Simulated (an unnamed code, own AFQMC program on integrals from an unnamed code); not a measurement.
**GeHO (doublet): quantum Monte Carlo beside coupled cluster at distance Ge1–O2 = 1.651 Å, cc-pVDZ**

Aim: compute GeHO (doublet) with auxiliary-field quantum Monte Carlo on the same integrals as coupled cluster, and set the energies side by side.

Program: unnamed code, Gaussian basis, and an in-house AFQMC program on its integrals; all values are calculated. Level of theory: cc-pVDZ, frozen cores. These are calculated values, not measurements.

Plan: PBE (unrestricted); r2SCAN (unrestricted); PBE0 (unrestricted); B3LYP (unrestricted); wB97M-V (unrestricted); B2PLYP (unrestricted); CCSD(T) on UHF; CCSDT(Q) on UHF; Phaseless AFQMC, CISD trial on UHF; Phaseless AFQMC, single-determinant trial on UHF.

10 further runs of the same task are left out: 2 that didn't finish, 8 set aside as unsound or not needed.

**1. What is computed**

The geometry derives from a PBE0/def2-TZVP stationary point (not a proven minimum). One bond is set to the value named and the two fragments are kept rigid. No spin-orbit coupling is included. The filled d shell of Ge may be among the frozen orbitals whatever the setting's name suggests; the logs give the count.

3 atoms, charge 0, spin multiplicity 2.

Atoms are counted from 1 here; the program's logs count them from 0.

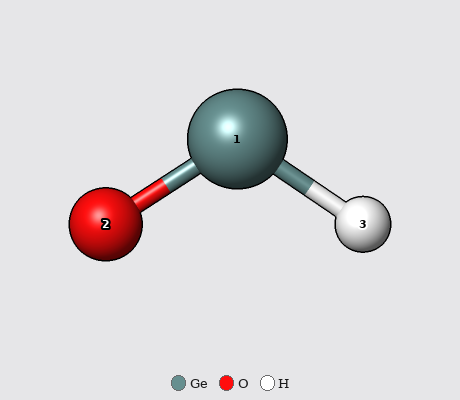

The geometry (germanium teal, oxygen red, hydrogen white); atoms are numbered from 1 in the order of the file.

**2. PBE (unrestricted)**

Contents of in.yaml:

```yaml
crystal:
  periodic: [false, false, false]
  atoms:
    - {symbol: Ge, position_ang: [0.000000, -0.040516, 0.285357]}
    - {symbol: O, position_ang: [0.000000, 0.097280, -1.360296]}
    - {symbol: H, position_ang: [0.000000, 1.375714, 1.027442]}
basis:
  gaussian: {orbitals: cc-pVDZ}
magnetization: {spin_polarized: true, initial_magnetization: 1}
hamiltonian: {xc: {name: PBE}}
output: {orbitals: {seedname: orbitals}}
```

On the command line:

```bash
> dft run in.yaml --threads 1 --pin off --events-out ev --progress --plain --max-ram 1382MiB
```

The program printed:

```text
Functional definition: PBE
  name "PBE"
  cite "Perdew, Burke & Ernzerhof, Phys. Rev. Lett. 77, 3865 (1996) doi:10.1103/PhysRevLett.77.3865"
  parent pbe
  parameter kappa = 0.804
  parameter beta = 0.06672455060314922
  exchange = pbe_x(kappa = kappa, mu = beta*pi^2/3)
  correlation = pbe_c(beta = beta)
568 factors; their error is unknown
mean field evaluation 1: about -58558.1066 eV, gradient 4.9e1 eV
mean field evaluation 2: about -58392.7503 eV, gradient 1.4e2 eV
mean field evaluation 4: about -58566.0016 eV, gradient 2.0e1 eV
mean field evaluation 8: about -58568.3586 eV, gradient 2.4e-1 eV
mean field evaluation 16: about -58568.3428 eV, gradient 7.2e-5 eV
mean field -58568.34279565 eV, -2152.3468986914 hartree, gradient 7.2e-5 eV, S^2 0.753966; 0 other end points of the search recorded, 0 dependent functions left out
reference -58568.34282097 eV, -2152.3468996219 hartree; 21, 20 occupied and 25, 26 virtual orbitals, 568 factors
Total energy: -58568.34282097 eV, -2152.3468996219 hartree
```

It took 0.72 s on 1 thread of Intel Xeon Platinum 8488C (Sapphire Rapids), shared host.

From the report: ⟨S²⟩ of the determinant 0.754 (pure doublet: 0.75).

**3. r2SCAN (unrestricted)**

in.yaml, as its differences from that of step 2:

```diff
@@ -9,3 +9,2 @@
 magnetization: {spin_polarized: true, initial_magnetization: 1}
-hamiltonian: {xc: {name: PBE}}
-output: {orbitals: {seedname: orbitals}}
+hamiltonian: {xc: {name: r2SCAN}}
```

Same command.

The program printed:

```text
Functional definition: r2SCAN
  name "r2SCAN"
  cite "Furness, Kaplan, Ning, Perdew & Sun, J. Phys. Chem. Lett. 11, 8208 (2020) doi:10.1021/acs.jpclett.0c02405"
  cite "Furness, Kaplan, Ning, Perdew & Sun, J. Phys. Chem. Lett. 11, 9248 (2020) doi:10.1021/acs.jpclett.0c03077"
  parent r2scan
  parameter k0 = 0.174
  parameter k1 = 0.065
  parameter a1 = 4.9479
  exchange = r2scan_x(k0 = k0, k1 = k1, a1 = a1)
  correlation = r2scan_c
568 factors; their error is unknown
mean field evaluation 1: about -58568.5217 eV, gradient 4.6e1 eV
mean field evaluation 2: about -58426.7868 eV, gradient 1.3e2 eV
mean field evaluation 4: about -58576.7191 eV, gradient 1.2e1 eV
mean field evaluation 8: about -58577.5985 eV, gradient 7.3e-2 eV
mean field evaluation 16: about -58577.5868 eV, gradient 3.8e-4 eV
mean field -58577.58677429 eV, -2152.6866086408 hartree, gradient 2.7e-5 eV, S^2 0.760992; 0 other end points of the search recorded, 0 dependent functions left out
reference -58577.58678265 eV, -2152.6866089478 hartree; 21, 20 occupied and 25, 26 virtual orbitals, 568 factors
Total energy: -58577.58678265 eV, -2152.6866089478 hartree
```

It took 1.7 s on 1 thread of Intel Xeon Platinum 8488C (Sapphire Rapids), shared host.

From the report: ⟨S²⟩ of the determinant 0.761 (pure doublet: 0.75).

**4. PBE0 (unrestricted)**

in.yaml, as its differences from that of step 3:

```diff
@@ -9,2 +9,3 @@
 magnetization: {spin_polarized: true, initial_magnetization: 1}
-hamiltonian: {xc: {name: r2SCAN}}
+hamiltonian: {xc: {name: PBE0}}
+output: {orbitals: {seedname: orbitals}}
```

Launched as before.

The program printed:

```text
Functional definition: PBE0
  name "PBE0"
  cite "Adamo & Barone, J. Chem. Phys. 110, 6158 (1999) doi:10.1063/1.478522"
  cite "Perdew, Burke & Ernzerhof, Phys. Rev. Lett. 77, 3865 (1996) doi:10.1103/PhysRevLett.77.3865"
  parent pbe
  parameter a = 0.25
  parameter kappa = 0.804
  parameter beta = 0.06672455060314922
  exchange = (1 - a)*pbe_x(kappa = kappa, mu = beta*pi^2/3) + a*exact_x
  correlation = pbe_c(beta = beta)
503 factors; integrals over basis functions are off by at most 1.2e-3 eV
mean field evaluation 1: about -58561.1434 eV, gradient 4.3e1 eV
mean field evaluation 2: about -58454.1509 eV, gradient 1.3e2 eV
mean field evaluation 4: about -58569.2448 eV, gradient 4.9e0 eV
mean field evaluation 8: about -58569.3988 eV, gradient 2.1e-1 eV
mean field evaluation 16: about -58569.4167 eV, gradient 1.5e-3 eV
mean field -58569.41673445 eV, -2152.3863652145 hartree, gradient 6.1e-5 eV, S^2 0.761313; 0 other end points of the search recorded, 0 dependent functions left out
reference -58569.41675360 eV, -2152.3863659184 hartree; 21, 20 occupied and 25, 26 virtual orbitals, 503 factors
Total energy: -58569.41675360 eV, -2152.3863659184 hartree
```

Wall time 1.2 s (1 thread of Intel Xeon Platinum 8488C (Sapphire Rapids), shared host).

From the report: ⟨S²⟩ of the determinant 0.761 (pure doublet: 0.75).

**5. B3LYP (unrestricted)**

in.yaml, as its differences from that of step 4:

```diff
@@ -9,3 +9,2 @@
 magnetization: {spin_polarized: true, initial_magnetization: 1}
-hamiltonian: {xc: {name: PBE0}}
-output: {orbitals: {seedname: orbitals}}
+hamiltonian: {xc: {name: B3LYP}}
```

The command is unchanged.

The program printed, cut to the lines that bear on the results:

```text
Functional definition: B3LYP
  name "B3LYP"
  cite "Stephens, Devlin, Chabalowski & Frisch, J. Phys. Chem. 98, 11623 (1994) doi:10.1021/j100096a001"
  cite "Becke, Phys. Rev. A 38, 3098 (1988) doi:10.1103/PhysRevA.38.3098"
  cite "Lee, Yang & Parr, Phys. Rev. B 37, 785 (1988) doi:10.1103/PhysRevB.37.785"
  cite "Vosko, Wilk & Nusair, Can. J. Phys. 58, 1200 (1980) doi:10.1139/p80-159"
[...]
503 factors; integrals over basis functions are off by at most 1.2e-3 eV
[...]
mean field -58580.12032152 eV, -2152.7797147843 hartree, gradient 8.4e-5 eV, S^2 0.759674; 0 other end points of the search recorded, 0 dependent functions left out
reference -58580.12049436 eV, -2152.7797211358 hartree; 21, 20 occupied and 25, 26 virtual orbitals, 503 factors
Total energy: -58580.12049436 eV, -2152.7797211358 hartree
```

It took 1.1 s on 1 thread of Intel Xeon Platinum 8488C (Sapphire Rapids), shared host.

From the report: ⟨S²⟩ of the determinant 0.760 (pure doublet: 0.75).

**6. wB97M-V (unrestricted)**

in.yaml, as its differences from that of step 5:

```diff
@@ -9,2 +9,3 @@
 magnetization: {spin_polarized: true, initial_magnetization: 1}
-hamiltonian: {xc: {name: B3LYP}}
+hamiltonian: {xc: {name: wB97M-V}}
+output: {orbitals: {seedname: orbitals}}
```

The command is unchanged.

The program printed, cut to the lines that bear on the results:

```text
Functional definition: wB97M-V
  name "wB97M-V"
  cite "Mardirossian & Head-Gordon, J. Chem. Phys. 144, 214110 (2016) doi:10.1063/1.4952647"
  cite "Becke, J. Chem. Phys. 107, 8554 (1997) doi:10.1063/1.475007"
  cite "Vydrov & Van Voorhis, J. Chem. Phys. 133, 244103 (2010) doi:10.1063/1.3521275"
  # Of w^i u^j: cxij and so on, Table III.
[...]
  gx(w, u) = 1 - cx + cx01*u + cx10*w
  gss(w, u) = css00 + css04*u^4 + css10*w + css20*w^2 + css43*w^4*u^3
  gos(w, u) = cos00 + cos10*w + (cos20 + cos21*u)*w^2 + (cos60 + cos61*u)*w^6
[...]
      + integral(e_c_pw_mod_opposite_spin*gos(b97_w_opposite, b97_u_opposite)) + vv10(b, c)
503 factors; integrals over basis functions are off by at most 1.2e-3 eV
127 factors; integrals over basis functions are off by at most 4.5e-6 eV
[...]
mean field -58574.97705878 eV, -2152.5907033647 hartree, gradient 8.0e-5 eV, S^2 0.761737; 0 other end points of the search recorded, 0 dependent functions left out
reference -58574.97708805 eV, -2152.5907044404 hartree; 21, 20 occupied and 25, 26 virtual orbitals, 503 factors
Total energy: -58574.97708805 eV, -2152.5907044404 hartree
```

Run time: 4.3 s. Hardware: 1 thread of Intel Xeon Platinum 8488C (Sapphire Rapids), shared host.

From the report: ⟨S²⟩ of the determinant 0.762 (pure doublet: 0.75).

**7. B2PLYP (unrestricted)**

in.yaml, as its differences from that of step 6:

```diff
@@ -9,3 +9,3 @@
 magnetization: {spin_polarized: true, initial_magnetization: 1}
-hamiltonian: {xc: {name: wB97M-V}}
-output: {orbitals: {seedname: orbitals}}
+hamiltonian: {xc: {name: B2PLYP}}
+correlation: {electrons: outside_noble_gas}
```

The command is unchanged.

The program printed, cut to the lines that bear on the results:

```text
Functional definition: B2PLYP
  name "B2PLYP"
  cite "Grimme, J. Chem. Phys. 124, 034108 (2006) doi:10.1063/1.2148954"
  cite "Becke, Phys. Rev. A 38, 3098 (1988) doi:10.1103/PhysRevA.38.3098"
  cite "Lee, Yang & Parr, Phys. Rev. B 37, 785 (1988) doi:10.1103/PhysRevB.37.785"
[...]
503 factors; integrals over basis functions are off by at most 1.2e-3 eV
[...]
mean field -58563.23257768 eV, -2152.1591016450 hartree, gradient 1.3e-6 eV, S^2 0.778947; 6 other end points of the search recorded, 0 dependent functions left out
15 core orbitals not correlated: weight in the atoms' cores, before any rotation towards them, 0.983 or more for the frozen orbitals, at most 0.019 for the correlated occupied ones
reference -58563.23268821 eV, -2152.1591057069 hartree; 6, 5 occupied and 25, 26 virtual orbitals, 503 factors
second order -9.50069267 eV of doubles, -0.00000000 eV of singles
Total energy: -58565.79787523 eV, -2152.2533745912 hartree
```

Wall time 2.7 s (1 thread of Intel Xeon Platinum 8488C (Sapphire Rapids), shared host).

From the report: ⟨S²⟩ of the determinant 0.779 (pure doublet: 0.75).

**8. CCSD(T) on UHF**

in.yaml, as its differences from that of step 7:

```diff
@@ -9,3 +9,2 @@
 magnetization: {spin_polarized: true, initial_magnetization: 1}
-hamiltonian: {xc: {name: B2PLYP}}
-correlation: {electrons: outside_noble_gas}
+correlation: {method: ccsd_t, electrons: outside_noble_gas, hamiltonian_folder: ham}
```

Same command.

The program printed, cut to the lines that bear on the results:

```text
Functional definition: HF
  name "HF"
  cite "Fock, Z. Phys. 61, 126 (1930) doi:10.1007/BF01340294"
  parent pbe
[...]
503 factors; integrals over basis functions are off by at most 1.2e-3 eV
[...]
mean field -58523.88669015 eV, -2150.7131669478 hartree, gradient 2.3e-6 eV, S^2 0.803076; 18 other end points of the search recorded, 0 dependent functions left out
determinant -58523.88669015 eV, -2150.7131669478 hartree, with singles and doubles -58531.37970416 eV, -2150.9885301337 hartree
determinant -58523.50050712 eV, -2150.6989749831 hartree, with singles and doubles -58531.28214462 eV, -2150.9849448869 hartree
determinant -58523.46188314 eV, -2150.6975555780 hartree, with singles and doubles -58531.37080882 eV, -2150.9882032362 hartree
determinant -58522.64288843 eV, -2150.6674580776 hartree, with singles and doubles -58529.21514253 eV, -2150.9089839611 hartree
[...]
determinant -58520.53732310 eV, -2150.5900799790 hartree, with singles and doubles -58528.68278720 eV, -2150.8894202634 hartree
determinant -58523.88669015 eV, -2150.7131669478 hartree, with singles and doubles -58531.42818328 eV, -2150.9903117086 hartree
determinant -58523.50050712 eV, -2150.6989749831 hartree, with singles and doubles -58531.36559971 eV, -2150.9880118049 hartree
determinant -58523.46188314 eV, -2150.6975555780 hartree, with singles and doubles -58531.38483165 eV, -2150.9887185655 hartree
15 core orbitals not correlated: weight in the atoms' cores, before any rotation towards them, 0.978 or more for the frozen orbitals, at most 0.023 for the correlated occupied ones
reference -58523.88669015 eV, -2150.7131669478 hartree; 6, 5 occupied and 25, 26 virtual orbitals, 503 factors
second order -6.40378197 eV of doubles, -0.00000000 eV of singles
cycle   1  -7.54149052 eV  change    2.6e-6 eV  update   2.9e-6
perturbative correction -0.27543681 eV, -0.0101221162 hartree
Total energy: -58531.70361748 eV, -2151.0004337288 hartree
```

It took 9 s on 1 thread of Intel Xeon Platinum 8488C (Sapphire Rapids), shared host.

From the report: ⟨S²⟩ of the determinant 0.803 (pure doublet: 0.75); correlation -7.8169 eV; T1 0.095; largest double amplitude 0.11.

This run also writes the integrals to the folder ham.

(Part 1 of 2 ends here.)
